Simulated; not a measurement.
# From PBE to G0W0: ZrO2 (P2_1/c), part 2 of 3

Aim: the quasiparticle gap of ZrO2 (P2_1/c), starting from PBE.

PBE, then G0W0 on it, plane waves, PAW. Known limits of the many-body steps: finite bands, screening cutoff and k mesh; no spin-orbit coupling in G0W0.

So far. Step 2 (The PBE band structure): Over mesh and path the gap is 3.712 eV, from k = Γ to k = (-0.500, 0.000, 0.000). The least direct gap found is 3.788 eV, at k = (-0.500, 0.000, 0.000).

**3. One-shot GW**

G0W0 replaces the xc potential by a self-energy built once from the orbitals of the start. Levels are corrected in the window of bands that the input names, at points of the mesh.

This step: G0W0 on PBE, plane waves, PAW; PAW set soft_1.

File input.yaml:

```yaml
crystal:
  lattice:
    - [5.1462, 0.0, 0.0]
    - [0.0, 5.2082, 0.0]
    - [-0.8543355407, 0.0, 5.2463940982]
  atoms:
    - { symbol: Zr, position: [0.2754, 0.0395, 0.2083] }
    - { symbol: Zr, position: [0.7246, 0.5395, 0.2917] }
    - { symbol: Zr, position: [0.7246, 0.9605, 0.7917] }
    - { symbol: Zr, position: [0.2754, 0.4605, 0.7083] }
    - { symbol: O, position: [0.07, 0.3317, 0.3447] }
    - { symbol: O, position: [0.93, 0.8317, 0.1553] }
    - { symbol: O, position: [0.93, 0.6683, 0.6553] }
    - { symbol: O, position: [0.07, 0.1683, 0.8447] }
    - { symbol: O, position: [0.4496, 0.7569, 0.4792] }
    - { symbol: O, position: [0.5504, 0.2569, 0.0208] }
    - { symbol: O, position: [0.5504, 0.2431, 0.5208] }
    - { symbol: O, position: [0.4496, 0.7431, 0.9792] }
kpoints:
  mp_grid: { grid: [4, 4, 4] }
hamiltonian:
  xc: pbe
  pseudopotentials: { kind: paw, paw: { folder: soft_1 } }
scf:
  occupations: { method: fixed }
gw:
  n_empty_bands: 771
  ecut_chi: 180.0
  qp_bands: [v4, c4]
  qp_kpoints: band_edges
  screening: { model: contour_deformation }
```

Started as:

```bash
$ dft run input.yaml --threads 3 --pin off --max-ram 92160MiB --backend cuda --events-out ev --progress --plain --runs-dir out --devices 1 --max-vram 13GiB
```

Numbers of over 12 decimals in the logs are rounded to 6 here.

Output:

```text
GPUs: using 1 of 1 available (devices: 1).
[...]
GPU FFT provider: cuFFT
GPU libraries: cuBLAS 13.8.2, cuFFT 12.4.0, cuSOLVER 12.3.4
Crystal: 12 atoms, lattice volume = 140.616 Å³
Basis set: ecut = 420 eV, 2751 PW (Γ)
Bands: 60, of which v1, the nominal top of the filled ones, is band 48 counted from 1 (47 counted from 0)
Symmetry: 4 space group operations
[...]
k-points: 30 of 64
[...]
GPU buffer pool allocated for 46656 grid points (all kernels)
[...]
SCF iter   1: F=—  HF=-21296.696023 eV  |F-HF|=—  |Δ(HF+E_count)|=         —  Δρ=5.71e-2  dr2=4.53e0  ethr=3.10e-3  ⟨swp⟩=4.4  Hψ=6107  notcnv=0  defer=237
[...]
SCF iter   9: F=-21296.211661 eV  HF=-21296.211661 eV  |F-HF|=1.73e-8  |Δ(HF+E_count)|=   1.25e-6  Δρ=4.58e-6  dr2=2.59e-8  ethr=1.04e-10  ⟨swp⟩=12.4  Hψ=7645  notcnv=0
SCF 1 converged in 9 iterations: F = -21296.211661 eV  dr2 = 2.59e-8
[...]
NSCF: frozen V_eff on 30 k-points, pencils in batches of 32, up to order 240
the band table was solved once the SCF had ended and its energy, with any forces and stress, was formed, with the checks that follow a solve (6638 applications of the Hamiltonian). They found nothing against the state; the energy, forces and stress were not computed again (output.eigenvalues in the input reference)
[...]
NSCF: frozen V_eff on 30 k-points
G₀W₀ screening: q 1/30
[... further progress lines ...]
[...]
SCF converged after 9 iterations
Free energy (F): -21296.211661 eV
[...]
Internal energy: -21296.211661 eV  (E = F + TS)
E sigma→0 (E₀):  -21296.211661 eV
Fermi energy:    10.461781 eV
[...]
--- Band table (eV; the first three rows and the last of 30) ---
  k-point 0: bands = [... 44 lower, 9.8780, 9.9885, 10.2781, 10.4618, 14.5275, 14.8675, 15.1671, 15.4393, ... 8 higher]
  k-point 1: bands = [... 44 lower, 9.8417, 9.9321, 10.1104, 10.2337, 14.6009, 14.8897, 14.9372, 15.3152, ... 8 higher]
  k-point 2: bands = [... 44 lower, 9.7559, 9.7559, 10.0186, 10.0186, 14.7688, 14.7688, 15.0243, 15.0243, ... 8 higher]
  k-point 29: bands = [... 44 lower, 9.4772, 9.4772, 9.7870, 9.7870, 14.6255, 14.6255, 15.1447, 15.1447, ... 8 higher]
--- G₀W₀: contour deformation, 6 samples at zero and on the imaginary axis and 1 off it, 64 q-points, 771 empty bands' worth ---
  eigenvalues of the whole cell's RPA ε∞ on this k-mesh (on a slab, of 1 + 4πα/V) = 4.7180, 5.1617, 5.1723; static W/v taken at q = 0 is 0.199376
  bands read: the sum over 819 bands ends inside a degenerate multiplet in 14 slots, whose members it reads at an even weight; the widest, k=2: bands 819 to 820 (counted from 1) at 1/2 each
  gw.qp_kpoints: band_edges: 25 of 30 stored k-points solved, in 1 pass; an edge of the gap read off the rows below is read off those points alone
    valence top: of the k-points left out ik 17 came nearest to being solved in a further pass, in band 48 (counted from 1, as in the quasiparticle table): it holds the edge there only if its correction is more favourable than any solved in that band by at least 0.569 eV; those differ by 0.068 eV
    conduction bottom: of the k-points left out ik 28 came nearest to being solved in a further pass, in band 49 (counted from 1, as in the quasiparticle table): it holds the edge there only if its correction is more favourable than any solved in that band by at least 0.529 eV; those differ by 0.125 eV
    ik  band        ε_KS         Σx   Σc(E_QP)       V_xc       Z   E_QP_lin       E_QP  E_QP is
     0    45      9.8780   -25.6710     4.3329   -20.6469  0.7519     9.1807     9.1869  root
     0    46      9.9885   -26.3085     4.3295   -21.2845  0.7582     9.2882     9.2939  root
     0    47     10.2781   -26.3860     4.3677   -21.3408  0.7566     9.5952     9.6007  root
     0    48     10.4618   -25.7763     4.4871   -20.6171  0.7454     9.7836     9.7897  root
     0    49     14.5275   -10.2226    -5.2062   -16.2239  0.8051    15.3292    15.3226  root
     0    50     14.8675   -10.9812    -5.5762   -17.4989  0.7971    15.8194    15.8090  root
     0    51     15.1671   -11.2749    -5.2976   -17.4652  0.7930    16.0692    16.0598  root
     0    52     15.4393   -11.2875    -5.6844   -17.9364  0.7867    16.4160    16.4038  root
     1    45      9.8417   -25.4814     4.4528   -20.2881  0.7485     9.0935     9.1012  root
     1    46      9.9321   -26.4288     4.3690   -21.3563  0.7586     9.2226     9.2285  root
     1    47     10.1104   -26.1455     4.3922   -21.0608  0.7543     9.4119     9.4179  root
     1    48     10.2337   -25.5003     4.4483   -20.3607  0.7461     9.5358     9.5424  root
     1    49     14.6009   -10.7354    -5.1568   -16.7176  0.8015    15.4334    15.4262  root
     1    50     14.8897   -11.1190    -5.5453   -17.6067  0.7957    15.8426    15.8321  root
     1    51     14.9372   -11.4337    -5.2035   -17.5285  0.7932    15.8375    15.8285  root
     1    52     15.3152   -11.4441    -5.6370   -18.0553  0.7875    16.3015    16.2894  root
     2    45      9.7559   -26.3629     4.4283   -21.2098  0.7572     9.0248     9.0313  root
     2    46      9.7559   -26.3629     4.4283   -21.2098  0.7572     9.0248     9.0313  root
     2    47     10.0186   -25.6526     4.4336   -20.5056  0.7494     9.2983     9.3052  root
     2    48     10.0186   -25.6526     4.4336   -20.5056  0.7494     9.2983     9.3052  root
     2    49     14.7688   -11.4780    -5.0987   -17.4487  0.7947    15.6490    15.6407  root
     2    50     14.7688   -11.4780    -5.0987   -17.4487  0.7947    15.6490    15.6407  root
     2    51     15.0243   -11.2178    -5.5580   -17.7246  0.7931    15.9839    15.9731  root
     2    52     15.0243   -11.2178    -5.5580   -17.7246  0.7931    15.9839    15.9731  root
     3    45      9.6151   -25.4171     4.3700   -20.3307  0.7492     8.8917     8.8988  root
     3    46      9.7466   -25.9079     4.4541   -20.7221  0.7518     9.0078     9.0150  root
     3    47     10.2085   -26.3582     4.3864   -21.2891  0.7560     9.5202     9.5259  root
     3    48     10.2514   -25.5835     4.4590   -20.4371  0.7455     9.5574     9.5640  root
     3    49     14.9289   -11.2005    -5.2280   -17.3056  0.7957    15.8146    15.8060  root
     3    50     15.0236   -11.1774    -5.4187   -17.5070  0.7945    15.9441    15.9344  root
     3    51     15.2292   -11.3990    -5.3874   -17.7094  0.7912    16.1623    16.1522  root
     3    52     15.2830   -11.4064    -5.3213   -17.6330  0.7905    16.1982    16.1883  root
     4    45      9.6968   -25.8431     4.4263   -20.6905  0.7519     8.9635     8.9705  root
     4    46      9.8176   -25.9703     4.4563   -20.7814  0.7520     9.0778     9.0850  root
     4    47     10.0288   -25.8752     4.4188   -20.7578  0.7508     9.3237     9.3302  root
     4    48     10.1485   -25.8925     4.4131   -20.7871  0.7507     9.4499     9.4562  root
     4    49     14.7594   -10.8554    -5.2672   -16.9840  0.7989    15.6289    15.6207  root
     4    50     15.0064   -11.6860    -5.2137   -17.8105  0.7915    15.9267    15.9172  root
     4    51     15.1069   -11.2749    -5.4669   -17.6718  0.7926    16.0473    16.0369  root
     4    52     15.2965   -11.5269    -5.4459   -17.9175  0.7901    16.2521    16.2411  root
[...]
27    49     14.8226   -11.9517    -4.8858   -17.6956  0.7936    15.6885    15.6808  root
    27    50     14.8226   -11.9517    -4.8858   -17.6956  0.7936    15.6885    15.6808  root
    27    51     15.1262   -11.1886    -5.4493   -17.5542  0.7941    16.0523    16.0424  root
    27    52     15.1262   -11.1886    -5.4493   -17.5542  0.7941    16.0523    16.0424  root
    29    45      9.4772   -25.4427     4.3199   -20.3790  0.7534     8.7261     8.7335  root
    29    46      9.4772   -25.4427     4.3199   -20.3790  0.7534     8.7261     8.7335  root
    29    47      9.7870   -25.9167     4.4474   -20.7292  0.7528     9.0395     9.0468  root
    29    48      9.7870   -25.9167     4.4474   -20.7292  0.7528     9.0395     9.0468  root
    29    49     14.6255   -11.1586    -5.0534   -17.0481  0.7977    15.4689    15.4616  root
    29    50     14.6255   -11.1586    -5.0534   -17.0481  0.7977    15.4689    15.4616  root
    29    51     15.1447   -11.0425    -5.3794   -17.3201  0.7960    16.0521    16.0429  root
    29    52     15.1447   -11.0425    -5.3794   -17.3201  0.7960    16.0521    16.0429  root
```

Wall time 3 min (1 × NVIDIA H100 80GB HBM3 (shared by 6 runs) with 3 threads of AMD EPYC 7R13 (Zen 3), shared host); peak memory 4.6 GiB.

This step gave:

```yaml
bands_summed: 819
rpa_eps_infinity_on_this_mesh_eigenvalues: 4.718, 5.162, 5.172
plane_waves_in_the_screening_matrix: 771
q_points_in_the_mesh: 64
g0w0_gap_over_the_corrected_points: 5.204 eV
k_of_the_valence_top: 0, 0, 0
k_of_the_conduction_bottom: -0.5, 0, 0
starting_gap_on_the_mesh: 3.712 eV
z_at_the_valence_top: 0.7454
z_at_the_conduction_bottom: 0.8024
least_direct_g0w0_gap_over_the_corrected_points: 5.286 eV
```

Over 25 of 30 irreducible mesh points the G0W0 gap is 5.204 eV, from k = Γ to k = (-0.500, 0.000, 0.000). The PBE gap of this run on the mesh is 3.712 eV. The two states that bound the G0W0 gap lie that far apart at the start, so the correction of the gap is 5.204 − 3.712 = +1.492 eV.

Labels follow the order of the start: v1 is the top filled band, c1 the lowest empty one; levels that stay degenerate share a row, the window can cut a multiplet, doubted levels are not marked in this list, bands outside the window were not corrected, and the list may be a part of the corrected levels. The levels before and after the correction (eV, zero at the valence-band top of each column):

|  | conduction bottom | valence top |
| --- | --- | --- |
| Kohn-Sham | 3.71 | 0.00 |
| G0W0 | 5.20 | 0.00 |

|  | level | occupation | energy (eV) |
| --- | --- | --- | --- |
| Kohn-Sham | Γ v3 | 2 | -0.473 |
| Kohn-Sham | Γ v2 | 2 | -0.184 |
| Kohn-Sham | Γ v1 | 2 | 0.000 |
| Kohn-Sham | Γ c1 | 0 | 4.066 |
| Kohn-Sham | Γ c2 | 0 | 4.406 |
| Kohn-Sham | Γ c3 | 0 | 4.705 |
| Kohn-Sham | (-0.5 0 0) v3 | 2 | -0.544 |
| Kohn-Sham | (-0.5 0 0) v2 | 2 | -0.418 |
| Kohn-Sham | (-0.5 0 0) v1 | 2 | -0.076 |
| Kohn-Sham | (-0.5 0 0) c1 | 0 | 3.712 |
| Kohn-Sham | (-0.5 0 0) c2 | 0 | 4.599 |
| Kohn-Sham | (-0.5 0 0) c3 | 0 | 4.651 |
| G0W0 | Γ v3 | 2 | -0.496 |
| G0W0 | Γ v2 | 2 | -0.189 |
| G0W0 | Γ v1 | 2 | 0.000 |
| G0W0 | Γ c1 | 0 | 5.533 |
| G0W0 | Γ c2 | 0 | 6.019 |
| G0W0 | Γ c3 | 0 | 6.270 |
| G0W0 | (-0.5 0 0) v3 | 2 | -0.590 |
| G0W0 | (-0.5 0 0) v2 | 2 | -0.447 |
| G0W0 | (-0.5 0 0) v1 | 2 | -0.082 |
| G0W0 | (-0.5 0 0) c1 | 0 | 5.204 |
| G0W0 | (-0.5 0 0) c2 | 0 | 6.189 |
| G0W0 | (-0.5 0 0) c3 | 0 | 6.235 |

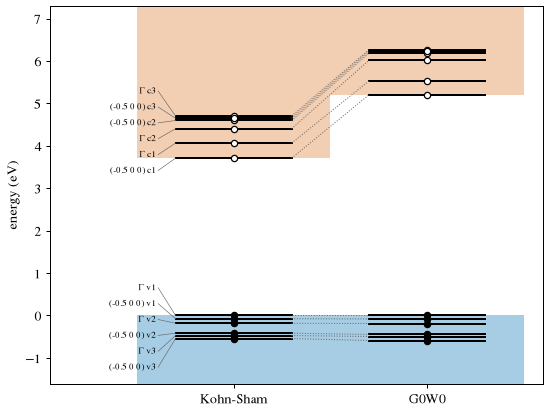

Levels before and after the correction. Shaded: valence and conduction bands. Filled marks are occupied levels, open marks empty ones.

The parts of the quasiparticle energy for the two states that bound the G0W0 gap, in eV on the run's own scale (QP = start + Σx + Σc − Vxc, with Σc at the quasiparticle energy):

| edge | k | band | start | Σx | Σc | Vxc | Z | QP |
| --- | --- | --- | --- | --- | --- | --- | --- | --- |
| valence top | Γ | 48 | 10.462 | −25.776 | 4.487 | −20.617 | 0.745 | 9.790 |
| conduction bottom | (-0.500, 0.000, 0.000) | 49 | 14.173 | −11.047 | −4.992 | −16.859 | 0.802 | 14.994 |

[end of part 2 of 3]

[Paths, hosts, dates, memory and timing lines, banners, echoed tables and standing remarks are left out of the program output.]

[Logs are printed without paths, hosts, clocks, repeated set-up lines and the standing remarks that a program may print on its own settings, such as how far it seeks lower states.]

[Runs of the session that timed out or met a known fault of the program may be left out.]

[Cells called generated may have been cut or substituted from an entry of the Crystallography Open Database or the Materials Project.]

[Hosts, paths, dates, database ids (printed as entryN), source tags and the programs' standing remarks are cut or masked in the printed files.]

[Where an RPA ε∞ is given, it is that of the G0W0 mesh and is not shown converged in it. Names of k-points follow the symmetry that the program found, which can be lower than the space group named. Band edges on a path are those of the sampled points; other points can move an edge, and change direct to indirect where valleys lie close.]

[Hybrid gaps are those of their k-mesh and are not shown converged in it.]
